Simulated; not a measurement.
**BH3Br (doublet): correlated methods under varied settings at distance Br1–H2 along a hydrogen transfer = 1.518 Å**

Aim: run BH3Br (doublet) at one geometry under a spread of methods and options, and see what each costs and gives.

Computed with an electronic-structure code, Gaussian basis. Level: the settings change from run to run.

16 further runs of the same task are left out: 9 for a known fault of the program, 1 for a mislabelled method, 6 that didn't finish.

## 1. The system

The geometry derives from fragments relaxed apart (PBE0/def2-TZVP) and kept rigid, so it is no stationary point. A hydrogen atom is moved between rigid fragments. No spin-orbit coupling is included. The filled d shell of Br may be among the frozen orbitals whatever the setting's name suggests; the logs give the count.

5 atoms, charge 0, spin multiplicity 2.

Atoms are counted from 1 here; the program's logs count them from 0.

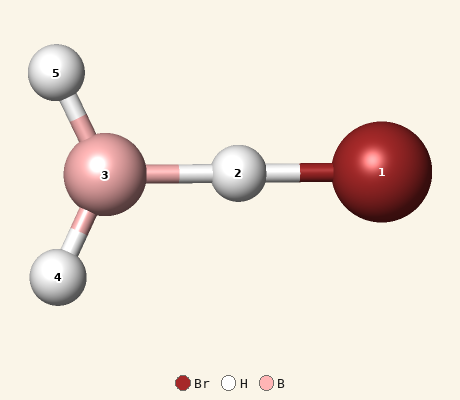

The structure; bromine red, hydrogen white, boron pink; atoms are numbered from 1 in the order of the file.

## 2. MP2 on UHF/cc-pVDZ

Contents of in.yaml:

```yaml
crystal:
  periodic: [false, false, false]
  atoms:
    - {symbol: Br, position_ang: [-0.428201, 0.000000, 0.000000]}
    - {symbol: H, position_ang: [1.089799, 0.000000, 0.000000]}
    - {symbol: B, position_ang: [2.501799, 0.000000, 0.000000]}
    - {symbol: H, position_ang: [3.010872, 0.000000, 1.077008]}
    - {symbol: H, position_ang: [3.010872, 0.000000, -1.077008]}
basis:
  gaussian: {orbitals: cc-pVDZ}
magnetization: {spin_polarized: true, initial_magnetization: 1}
hamiltonian: {pseudopotentials: {relativity: scalar}}
correlation: {method: mp2, electrons: valence}
```

On the command line:

```sh
$ dft run in.yaml --threads 1 --pin off --events-out ev --progress --plain --max-ram 2393MiB
```

Output:

```text
Functional definition: HF
  name "HF"
  cite "Fock, Z. Phys. 61, 126 (1930) doi:10.1007/BF01340294"
  parent pbe
  exchange = exact_x
  correlation = 0
576 factors; integrals over basis functions are off by at most 1.2e-3 eV
mean field evaluation 1: about -71384.6927 eV, gradient 1.0e1 eV
mean field evaluation 2: about -71384.7054 eV, gradient 1.0e1 eV
mean field evaluation 4: about -71385.7798 eV, gradient 1.6e0 eV
mean field evaluation 8: about -71385.8227 eV, gradient 1.5e-3 eV
mean field -71385.82268595 eV, -2623.3805966602 hartree, gradient 4.1e-6 eV, S^2 0.773528; 0 other end points of the search recorded, 0 dependent functions left out
10 core orbitals not correlated: weight in the atoms' cores, before any rotation towards them, 1.000 or more for the frozen orbitals, at most 0.000 for the correlated occupied ones
reference -71385.82268595 eV, -2623.3805966602 hartree; 12, 11 occupied and 34, 35 virtual orbitals, 576 factors
second order -5.88205983 eV of doubles, -0.00000000 eV of singles
Total energy: -71391.70474579 eV, -2623.5967583721 hartree
Relativity: scalar
```

It took 0.51 s on 1 thread of Intel Xeon 6975P-C, shared host.

From the report: ⟨S²⟩ of the determinant 0.774 (pure doublet: 0.75).

## 3. HF/cc-pVDZ

in.yaml, as its differences from that of step 2:

```diff
@@ -11,3 +11,3 @@
 magnetization: {spin_polarized: true, initial_magnetization: 1}
-hamiltonian: {pseudopotentials: {relativity: scalar}}
-correlation: {method: mp2, electrons: valence}
+hamiltonian: {xc: hf}
+output: {forces: true, orbitals: {seedname: orbitals}}
```

Same command.

Output:

```text
Functional definition: HF
  name "HF"
  cite "Fock, Z. Phys. 61, 126 (1930) doi:10.1007/BF01340294"
  parent pbe
  exchange = exact_x
  correlation = 0
576 factors; integrals over basis functions are off by at most 1.2e-3 eV
mean field evaluation 1: about -70713.5517 eV, gradient 1.0e1 eV
mean field evaluation 2: about -70713.5644 eV, gradient 1.0e1 eV
mean field evaluation 4: about -70714.6357 eV, gradient 1.6e0 eV
mean field evaluation 8: about -70714.6762 eV, gradient 2.2e-1 eV
mean field -70714.67741094 eV, -2598.7164627221 hartree, gradient 1.8e-5 eV, S^2 0.773362; 0 other end points of the search recorded, 0 dependent functions left out
the calculation of the forces begins
reference -70714.67741094 eV, -2598.7164627221 hartree; 22, 21 occupied and 34, 35 virtual orbitals, 576 factors
Total energy: -70714.67741094 eV, -2598.7164627221 hartree
Atom 0 at    -0.428201     0.000000     0.000000 Å, force    -2.741805    -0.000000    -0.000000 eV/Å
Atom 1 at     1.089799     0.000000     0.000000 Å, force     2.208664     0.000000     0.000000 eV/Å
Atom 2 at     2.501799     0.000000     0.000000 Å, force     0.447405    -0.000000    -0.000000 eV/Å
Atom 3 at     3.010872     0.000000     1.077008 Å, force     0.042867    -0.000000    -0.046937 eV/Å
Atom 4 at     3.010872     0.000000    -1.077008 Å, force     0.042867     0.000000     0.046937 eV/Å
Dipole moment:     0.559952     0.000000     0.000000 e Å
```

It took 0.75 s on 1 thread of Intel Xeon 6975P-C, shared host.

From the report: ⟨S²⟩ of the determinant 0.773 (pure doublet: 0.75).

## 4. CISD/6-31G*

in.yaml, as its differences from that of step 3:

```diff
@@ -9,5 +9,6 @@
 basis:
-  gaussian: {orbitals: cc-pVDZ}
-magnetization: {spin_polarized: true, initial_magnetization: 1}
-hamiltonian: {xc: hf}
-output: {forces: true, orbitals: {seedname: orbitals}}
+  gaussian: {orbitals: "6-31G*"}
+magnetization: {spin_polarized: false, initial_magnetization: 1}
+hamiltonian: {pseudopotentials: {relativity: scalar}}
+correlation: {active_space: {ras: {orbitals: [6, 1, 34], electrons: 13, max_holes: 2, max_particles: 2}, fixed_orbitals: true}}
+scf: {lower_state_search: full}
```

Same command.

Output:

```text
Functional definition: HF
  name "HF"
  cite "Fock, Z. Phys. 61, 126 (1930) doi:10.1007/BF01340294"
  parent pbe
  exchange = exact_x
  correlation = 0
566 factors; integrals over basis functions are off by at most 9.0e-4 eV
mean field evaluation 1: about -71390.3376 eV, gradient 1.7e1 eV
mean field evaluation 2: about -71390.3539 eV, gradient 1.7e1 eV
mean field evaluation 4: about -71391.4932 eV, gradient 2.0e0 eV
mean field evaluation 8: about -71391.5089 eV, gradient 1.2e-1 eV
mean field evaluation 16: about -71359.7466 eV, gradient 6.9e1 eV
mean field evaluation 32: about -71391.5091 eV, gradient 2.4e-3 eV
mean field evaluation 64: about -71391.1941 eV, gradient 1.0e1 eV
mean field evaluation 96: about -71391.5086 eV, gradient 1.2e-1 eV
mean field -71391.50906290 eV, -2623.5895671588 hartree, gradient 1.9e-6 eV, S^2 0.750000; 6 other end points of the search recorded, 0 dependent functions left out
reference -71391.50906290 eV, -2623.5895671588 hartree; 22, 21 occupied and 34, 35 virtual orbitals, 566 factors
state -71397.07827598 eV, -2623.7942319646 hartree
Total energy: -71397.07827598 eV, -2623.7942319646 hartree
Relativity: scalar
```

Run time: 3.1 s. Hardware: 1 thread of Intel Xeon 6975P-C, shared host.

From the report: 30,025 determinants.

## 5. CCSD(T) on UHF/cc-pVDZ

Contents of in.yaml:

```yaml
crystal:
  periodic: [false, false, false]
  atoms:
    - {symbol: Br, position_ang: [-0.428201, 0.000000, 0.000000]}
    - {symbol: H, position_ang: [1.089799, 0.000000, 0.000000]}
    - {symbol: B, position_ang: [2.501799, 0.000000, 0.000000]}
    - {symbol: H, position_ang: [3.010872, 0.000000, 1.077008]}
    - {symbol: H, position_ang: [3.010872, 0.000000, -1.077008]}
basis:
  gaussian: {orbitals: cc-pVDZ}
magnetization: {spin_polarized: true, initial_magnetization: 1}
correlation: {method: ccsd_t, electrons: outside_noble_gas, diis_vectors: 2}
```

Same command.

Output:

```text
Functional definition: HF
  name "HF"
  cite "Fock, Z. Phys. 61, 126 (1930) doi:10.1007/BF01340294"
  parent pbe
  exchange = exact_x
  correlation = 0
576 factors; integrals over basis functions are off by at most 1.2e-3 eV
mean field evaluation 1: about -70713.5517 eV, gradient 1.0e1 eV
mean field evaluation 2: about -70713.5644 eV, gradient 1.0e1 eV
mean field evaluation 4: about -70714.6357 eV, gradient 1.6e0 eV
mean field evaluation 8: about -70714.6762 eV, gradient 2.2e-1 eV
mean field evaluation 16: about -70713.5518 eV, gradient 1.0e1 eV
mean field evaluation 32: about -70712.6658 eV, gradient 2.3e-1 eV
mean field evaluation 64: about -70711.7539 eV, gradient 8.9e-2 eV
mean field -70714.67741094 eV, -2598.7164627221 hartree, gradient 2.3e-6 eV, S^2 0.773362; 2 other end points of the search recorded, 0 dependent functions left out
determinant -70714.67741094 eV, -2598.7164627221 hartree, with singles and doubles -70721.15360994 eV, -2598.9544586457 hartree
determinant -70712.66221552 eV, -2598.6424056566 hartree, with singles and doubles -70719.40641173 eV, -2598.8902502958 hartree
determinant -70711.79370395 eV, -2598.6104884451 hartree, with singles and doubles -70718.31761722 eV, -2598.8502378355 hartree
15 core orbitals not correlated: weight in the atoms' cores, before any rotation towards them, 1.000 or more for the frozen orbitals, at most 0.000 for the correlated occupied ones
reference -70714.67741094 eV, -2598.7164627221 hartree; 7, 6 occupied and 34, 35 virtual orbitals, 576 factors
second order -5.52764036 eV of doubles, -0.00000000 eV of singles
cycle   1  -6.47626611 eV  change   -6.7e-5 eV  update   5.1e-4
cycle   2  -6.47631595 eV  change   -5.0e-5 eV  update   3.1e-4
cycle   3  -6.47628015 eV  change    3.6e-5 eV  update   1.7e-4
cycle   4  -6.47628229 eV  change   -2.1e-6 eV  update   3.9e-5
cycle   5  -6.47631102 eV  change   -2.9e-5 eV  update   1.5e-5
cycle   6  -6.47632562 eV  change   -1.5e-5 eV  update   7.4e-6
cycle   7  -6.47632878 eV  change   -3.2e-6 eV  update   3.3e-6
perturbative correction -0.11892010 eV, -0.0043702329 hartree
Total energy: -70721.27265981 eV, -2598.9588336478 hartree
```

It took 2.5 s on 1 thread of Intel Xeon 6975P-C, shared host.

From the report: ⟨S²⟩ of the determinant 0.773 (pure doublet: 0.75); correlation -6.5952 eV; T1 0.012; largest double amplitude 0.04.

## 6. NEVPT2(1,5)/cc-pVDZ

in.yaml, as its differences from that of step 5:

```diff
@@ -10,3 +10,4 @@
   gaussian: {orbitals: cc-pVDZ}
-magnetization: {spin_polarized: true, initial_magnetization: 1}
-correlation: {method: ccsd_t, electrons: outside_noble_gas, diis_vectors: 2}
+magnetization: {spin_polarized: false, initial_magnetization: 1}
+correlation: {method: sc_nevpt2, electrons: outside_noble_gas, active_space: {window: {electrons: 1, orbitals: 5}}}
+scf: {lower_state_search: off}
```

The command is unchanged.

Output:

```text
Functional definition: HF
  name "HF"
  cite "Fock, Z. Phys. 61, 126 (1930) doi:10.1007/BF01340294"
  parent pbe
  exchange = exact_x
  correlation = 0
these checks for a lower state are left out or cut short: stability, starts, cluster_reference, orbital_swaps, neighbouring_geometries, increment
576 factors; integrals over basis functions are off by at most 1.2e-3 eV
mean field evaluation 1: about -70713.5072 eV, gradient 1.3e1 eV
mean field evaluation 2: about -70713.5197 eV, gradient 1.3e1 eV
mean field evaluation 4: about -70714.4671 eV, gradient 1.6e0 eV
mean field evaluation 8: about -70714.4821 eV, gradient 2.3e-4 eV
mean field -70714.48214409 eV, -2598.7092867977 hartree, gradient 1.5e-6 eV, S^2 0.750000; 0 other end points of the search recorded, 0 dependent functions left out
reference -70714.48214409 eV, -2598.7092867977 hartree; 22, 21 occupied and 34, 35 virtual orbitals, 576 factors
state -70714.48214409 eV, -2598.7092867977 hartree
state -70714.48214409 eV, -2598.7092867977 hartree; corrected -70720.26495832 eV, -2598.9218013011 hartree
WARN: 4 active orbitals are nearly empty or full. The corrections depend on them more than the energy does, and are more stable in an active space without them
Total energy: -70720.26495832 eV, -2598.9218013011 hartree
Checks for a lower state left out: stability, starts, cluster_reference, orbital_swaps, neighbouring_geometries, increment
```

Run time: 0.99 s. Hardware: 1 thread of Intel Xeon 6975P-C, shared host.

From the report: 3 determinants; active occupations 1.00, 0.00, 0.00, 0.00, 0.00. The report marks this result as in doubt.

(Continued in part 2 of 2.)
